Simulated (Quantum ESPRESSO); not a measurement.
# Magnetic state of BaMn2P2 from several starts, part 2 of 2

Wanted: the moments of BaMn2P2 and the energy of each order that was tried.

Quantum ESPRESSO 7.5; PBE; plane waves with GBRV 1.5 PBE potentials, no spin-orbit coupling.

So far, absolute magnetization (μB): step 2 (start 1: ferro ++) 6.15.

## (3) Start 2: antiferro +−

The input, pw.py:

```python
from ase import Atoms
from ase.calculators.espresso import Espresso, EspressoProfile

atoms = Atoms(['Ba', 'Mn', 'Mn', 'P', 'P'],
    cell=[[-2.0185, 2.0185, 6.5305],
         [2.0185, -2.0185, 6.5305],
         [2.0185, 2.0185, -6.5305]],
    scaled_positions=[[0.0, 0.0, 0.0],
         [0.75, 0.25, 0.5],
         [0.25, 0.75, 0.5],
         [0.357, 0.357, 0.0],
         [0.643, 0.643, 0.0]],
    pbc=True,
    magmoms=[0.0, 3.5, -3.5, 0.0, 0.0])
input_data = {
    'control': {'calculation': 'scf', 'prefix': 'pwscf', 'outdir': './tmp', 'disk_io': 'nowf'},
    'system': {'ecutwfc': 40.0, 'ecutrho': 280.0, 'nbnd': 34, 'occupations': 'smearing', 'smearing': 'fd', 'degauss': 0.00734986, 'nspin': 2},
    'electrons': {'conv_thr': 1e-08, 'electron_maxstep': 150, 'mixing_beta': 0.3},
}
atoms.calc = Espresso(
    profile=EspressoProfile(command='mpirun -n 4 pw.x -nk 4', pseudo_dir='pseudo'),
    pseudopotentials={'Ba': 'ba_pbe_v1.uspp.F.UPF', 'Mn': 'mn_pbe_v1.5.uspp.F.UPF', 'P': 'p_pbe_v1.5.uspp.F.UPF'},
    input_data=input_data,
    kpts=(10, 10, 10),
    koffset=(0, 0, 0))
atoms.get_potential_energy()
energy = atoms.calc.results['free_energy']
print(f'free energy: {energy:.6f} eV')
print('site moments (muB):', atoms.get_magnetic_moments().round(3))
```

The input, espresso.pwi:

```
&CONTROL
   calculation      = 'scf'
   outdir           = './tmp'
   prefix           = 'pwscf'
   disk_io          = 'nowf'
   pseudo_dir       = 'pseudo'
/
&SYSTEM
   nbnd             = 34
   ecutwfc          = 40.0
   ecutrho          = 280.0
   occupations      = 'smearing'
   degauss          = 0.00734986
   smearing         = 'fd'
   nspin            = 2
   starting_magnetization(1) = 0.0
   starting_magnetization(2) = 3.5
   starting_magnetization(3) = -3.5
   starting_magnetization(4) = 0.0
   ntyp             = 4
   nat              = 5
   ibrav            = 0
/
&ELECTRONS
   electron_maxstep = 150
   conv_thr         = 1e-08
   mixing_beta      = 0.3
/
&IONS
/
&CELL
/
&FCP
/
&RISM
/
ATOMIC_SPECIES
Ba  137.327 ba_pbe_v1.uspp.F.UPF
Mn  54.938044 mn_pbe_v1.5.uspp.F.UPF
Mn1 54.938044 mn_pbe_v1.5.uspp.F.UPF
P  30.973761998 p_pbe_v1.5.uspp.F.UPF

K_POINTS automatic
10 10 10  0 0 0

CELL_PARAMETERS angstrom
-2.01850000000000 2.01850000000000 6.53050000000000
2.01850000000000 -2.01850000000000 6.53050000000000
2.01850000000000 2.01850000000000 -6.53050000000000

ATOMIC_POSITIONS angstrom
Ba  0.0000000000 0.0000000000 0.0000000000  
Mn  -0.0000000000 2.0185000000 3.2652500000  
Mn1 2.0185000000 0.0000000000 3.2652500000  
P  -0.0000000000 0.0000000000 4.6627770000  
P  -0.0000000000 0.0000000000 8.3982230000
```

Started as:

```console
> OMP_NUM_THREADS=1 python3 pw.py > pw.log
```

Log:

```text
[banner, memory and clock lines left out]
free energy: -7129.633146 eV
site moments (muB): [ 0.     3.307 -3.307  0.     0.   ]

--- espresso.pwo ---
Program PWSCF v.7.5 starts

Warning: card &CELL ignored
Warning: card &FCP ignored
Warning: card &RISM ignored

     Message from routine setup:
     using ibrav=0 with symmetry is DISCOURAGED, use correct ibrav instead

     bravais-lattice index     =            0
     lattice parameter (alat)  =      13.4683  a.u.
     unit-cell volume          =     718.2250 (a.u.)^3
     number of atoms/cell      =            5
     number of atomic types    =            4
     number of electrons       =        50.00
     number of Kohn-Sham states=           34
     kinetic-energy cutoff     =      40.0000  Ry
     charge density cutoff     =     280.0000  Ry
     scf convergence threshold =      1.0E-08
     mixing beta               =       0.3000
     number of iterations used =            8  plain     mixing
     Exchange-correlation=  SLA  PW   PBX  PBC
                           (   1   4   3   4   0   0   0)

     celldm(1)=  13.468341  celldm(2)=   0.000000  celldm(3)=   0.000000
     celldm(4)=   0.000000  celldm(5)=   0.000000  celldm(6)=   0.000000

     crystal axes: (cart. coord. in units of alat)
               a(1) = (  -0.283213   0.283213   0.916286 )
               a(2) = (   0.283213  -0.283213   0.916286 )
               a(3) = (   0.283213   0.283213  -0.916286 )

     reciprocal axes: (cart. coord. in units 2 pi/alat)
               b(1) = ( -0.000000  1.765454  0.545681 )
               b(2) = (  1.765454 -0.000000  0.545681 )
               b(3) = (  1.765454  1.765454  0.000000 )

     PseudoPot. # 1 for Ba read from file:
     ba_pbe_v1.uspp.F.UPF
     Pseudo is Ultrasoft + core correction, Zval = 10.0

     PseudoPot. # 2 for Mn read from file:
     mn_pbe_v1.5.uspp.F.UPF
     Pseudo is Ultrasoft + core correction, Zval = 15.0

     PseudoPot. # 3 for Mn read from file:
     mn_pbe_v1.5.uspp.F.UPF
     Pseudo is Ultrasoft + core correction, Zval = 15.0

     PseudoPot. # 4 for P  read from file:
     p_pbe_v1.5.uspp.F.UPF
     Pseudo is Ultrasoft + core correction, Zval =  5.0

     atomic species   valence    mass     pseudopotential
     Ba               10.00   137.32700     Ba( 1.00)
     Mn               15.00    54.93804     Mn( 1.00)
     Mn1              15.00    54.93804     Mn( 1.00)
     P                 5.00    30.97376     P ( 1.00)

     Starting magnetic structure
     atomic species   magnetization
     Ba              0.000
     Mn              0.233
     Mn1            -0.233
     P               0.000

      8 Sym. Ops. (no inversion) found

   Cartesian axes

     site n.     atom                  positions (alat units)
         1        Ba     tau(   1) = (   0.0000000   0.0000000   0.0000000  )
         2        Mn     tau(   2) = (  -0.0000000   0.2832132   0.4581431  )
         3        Mn1    tau(   3) = (   0.2832132   0.0000000   0.4581431  )
         4        P      tau(   4) = (  -0.0000000   0.0000000   0.6542284  )
         5        P      tau(   5) = (  -0.0000000   0.0000000   1.1783442  )

     number of k points=   102  Fermi-Dirac smearing, width (Ry)=  0.0073

     Number of k-points >= 100: set verbosity='high' to print them.

     Dense  grid:    56809 G-vectors     FFT dimensions: (  72,  72,  72)

     Smooth grid:    24581 G-vectors     FFT dimensions: (  60,  60,  60)

     Check: negative core charge=   -0.000025
     Generating pointlists ...
     new r_m :   0.1974 (alat units)  2.6592 (a.u.) for type    1
     new r_m :   0.1421 (alat units)  1.9138 (a.u.) for type    2
     new r_m :   0.1421 (alat units)  1.9138 (a.u.) for type    3
     new r_m :   0.1421 (alat units)  1.9138 (a.u.) for type    4

     Initial potential from superposition of free atoms

     starting charge      48.9845, renormalised to      50.0000

     negative rho (up, down):  4.828E-02 4.828E-02
     Starting wfcs are   47 randomized atomic wfcs

     Self-consistent Calculation

     iteration #  1     ecut=    40.00 Ry     beta= 0.30
     Davidson diagonalization with overlap
     ethr =  1.00E-02,  avg # of iterations =  2.4

     negative rho (up, down):  4.651E-02 4.651E-02

     total energy              =    -523.60713868 Ry
     estimated scf accuracy    <       1.57596040 Ry

     total magnetization       =     0.00 Bohr mag/cell
     absolute magnetization    =     6.76 Bohr mag/cell

     iteration #  2     ecut=    40.00 Ry     beta= 0.30
     Davidson diagonalization with overlap
     ethr =  3.15E-03,  avg # of iterations =  2.7

     negative rho (up, down):  4.610E-02 4.610E-02

     total energy              =    -523.71438225 Ry
     estimated scf accuracy    <       2.20307392 Ry

     total magnetization       =     0.00 Bohr mag/cell
     absolute magnetization    =     5.83 Bohr mag/cell

     [... further iterations left out ...]

     iteration # 15     ecut=    40.00 Ry     beta= 0.30
     Davidson diagonalization with overlap
     ethr =  6.50E-11,  avg # of iterations =  3.2

     negative rho (up, down):  4.333E-02 4.333E-02

     total energy              =    -524.01841684 Ry
     estimated scf accuracy    <       0.00000001 Ry

     total magnetization       =    -0.00 Bohr mag/cell
     absolute magnetization    =     7.56 Bohr mag/cell

     iteration # 16     ecut=    40.00 Ry     beta= 0.30
     Davidson diagonalization with overlap
     ethr =  2.40E-11,  avg # of iterations =  1.3

     negative rho (up, down):  4.333E-02 4.333E-02

     Magnetic moment per site  (integrated on atomic sphere of radius R)
     atom   1 (R=0.197)  charge=  7.8853  magn=  0.0000
     atom   2 (R=0.142)  charge= 13.1020  magn=  3.3070
     atom   3 (R=0.142)  charge= 13.1020  magn= -3.3070
     atom   4 (R=0.142)  charge=  3.0927  magn=  0.0000
     atom   5 (R=0.142)  charge=  3.0927  magn=  0.0000

     End of self-consistent calculation

     Number of k-points >= 100: set verbosity='high' to print the bands.

     the Fermi energy is    10.4198 ev

!    total energy              =    -524.01841683 Ry
     estimated scf accuracy    <          4.7E-09 Ry
     smearing contrib. (-TS)   =      -0.00223865 Ry
     internal energy E=F+TS    =    -524.01617818 Ry

     The total energy is F=E-TS. E is the sum of the following terms:
     one-electron contribution =    -369.18965980 Ry
     hartree contribution      =     203.18761610 Ry
     xc contribution           =     -92.91928019 Ry
     ewald contribution        =    -265.09485429 Ry

     total magnetization       =    -0.00 Bohr mag/cell
     absolute magnetization    =     7.56 Bohr mag/cell

     convergence has been achieved in  16 iterations
```

Run time: 7 min. Hardware: 4 MPI ranks of Arm Neoverse V1, shared host; peak memory 1.2 GiB; 28 min of CPU time.

Spin moment in the atom's sphere by atom:

```
atom  spin moment in the atom's sphere (μB)
 Ba1                                   0.00
 Mn2                                   3.31
 Mn3                                  -3.31
  P4                                   0.00
  P5                                   0.00
```

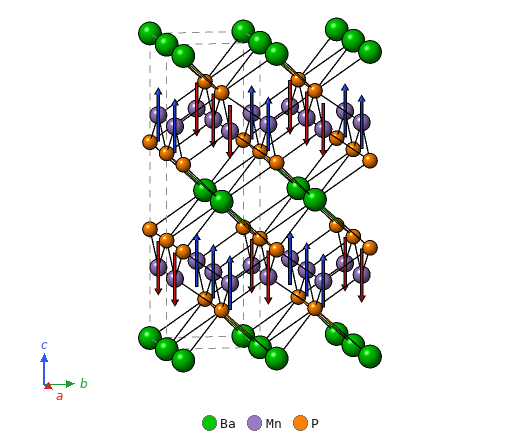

Spin moment in the atom's sphere as arrows, the longest 3.31 μB. Up and down stand for the sign. Arrows give size and sign along the axis of quantisation, drawn up and down the page. The two directions have two colours. 2×2×1 conventional cells are drawn. Some periodic images of atoms are drawn too.

Numbers from this step:

```yaml
smearing_term_ts: 0.03046 eV
magnetization: 0 μB
absolute_magnetization: 7.559 μB
final_state: antiferromagnetic
```

## (4) Run 3, typed as no spin polarisation

pw.py, as its differences from that of step 3:

```diff
@@ -12,7 +12,6 @@
          [0.643, 0.643, 0.0]],
-    pbc=True,
-    magmoms=[0.0, 3.5, -3.5, 0.0, 0.0])
+    pbc=True)
 input_data = {
     'control': {'calculation': 'scf', 'prefix': 'pwscf', 'outdir': './tmp', 'disk_io': 'nowf'},
-    'system': {'ecutwfc': 40.0, 'ecutrho': 280.0, 'nbnd': 34, 'occupations': 'smearing', 'smearing': 'fd', 'degauss': 0.00734986, 'nspin': 2},
+    'system': {'ecutwfc': 40.0, 'ecutrho': 280.0, 'nbnd': 34, 'occupations': 'smearing', 'smearing': 'fd', 'degauss': 0.00734986},
     'electrons': {'conv_thr': 1e-08, 'electron_maxstep': 150, 'mixing_beta': 0.3},
@@ -28,2 +27 @@
 print(f'free energy: {energy:.6f} eV')
-print('site moments (muB):', atoms.get_magnetic_moments().round(3))
```

Started as:

```console
> OMP_NUM_THREADS=1 python3 pw.py > pw.log
```

Log:

```text
     [... lines left out ...]
free energy: -7128.182327 eV
--- espresso.pwo ---
Program PWSCF v.7.5 starts
     [... lines left out ...]
     number of atoms/cell      =            5
     [... lines left out ...]
     number of electrons       =        50.00
     number of Kohn-Sham states=           34
     kinetic-energy cutoff     =      40.0000  Ry
     charge density cutoff     =     280.0000  Ry
     scf convergence threshold =      1.0E-08
     [... lines left out ...]
     16 Sym. Ops., with inversion, found
     [... lines left out ...]
     number of k points=   102  Fermi-Dirac smearing, width (Ry)=  0.0073
     [... lines left out ...]
     iteration # 13     ecut=    40.00 Ry     beta= 0.30
     [... lines left out ...]
     the Fermi energy is    10.0743 ev
!    total energy              =    -523.91178355 Ry
     estimated scf accuracy    <          1.5E-09 Ry
     smearing contrib. (-TS)   =      -0.01923420 Ry
     [... lines left out ...]
     convergence has been achieved in  13 iterations
```

Wall time 3 min (4 MPI ranks); peak memory 0.76 GiB.

Read from the output:

| Quantity | Value |
| --- | --- |
| smearing term TS | 0.2617 eV |
| final state | non-magnetic (no spin polarisation) |

## (5) Ranking

An order is kept where moments of 0.15 μB or more survive with the typed signs; meshes match where a doubled cell samples the same k points as the first cell.

Orders:

```
               start        final state  typed order kept  energy over the lowest (meV a seeded atom)  largest site moment (μB)  net moment (μB a cell of the first run)  mesh matched  CPU time (s)
            ferro ++      ferromagnetic               yes                                       352.6                     2.669                                    5.485           yes          1826
        antiferro +-  antiferromagnetic               yes                                           0                     3.307                                        0           yes          1673
no spin polarisation       non-magnetic                 -                                       725.4                         0                                        0           yes         728.4
```

## (6) Results

| Property | Result |
| --- | --- |
| lowest state found | antiferromagnetic (from antiferro +-) |
| largest site moment | 3.31 μB |
| next state with moments | ferromagnetic, 353 meV a seeded atom higher |
| state without moments | 725 meV a seeded atom higher |

What this shows: Only these 3 starts were compared; other wavevectors, canted and longer-period orders were not. A computed site moment is spin alone and hangs on the region that is counted: the program's spheres do not touch and miss the tail of the moment. Measured moments hold any orbital part as well, and belong to the order of the sample, which need not be the order of this run. Energies are free energies at an electronic temperature of 1160 K, which lowers moments and differences where the moments are itinerant.

Computed beside measured:

| quantity | measured | in the sphere |
| --- | --- | --- |
| moment (Mn) (μB) | 4.2 | 3.31 (-21.3 %) |

Measured values from arxiv:0907.4094 (2009).

Verdict: The moment is off by -21.3 %. No cell relaxation is part of this session.

[Logs and program files are shortened in this print: banners, set-up blocks, solver, clock and traceback lines can be left out without a mark of their own.]

[Logs are printed without paths, hosts, clocks, repeated set-up lines and the standing remarks that a program may print on its own settings, such as how far it seeks lower states.]

[Hosts, paths, dates, database ids (printed as entryN), source tags and the programs' standing remarks are cut or masked in the printed files.]

[Where a cell is said to come from a database of computed structures, the database is the Materials Project.]
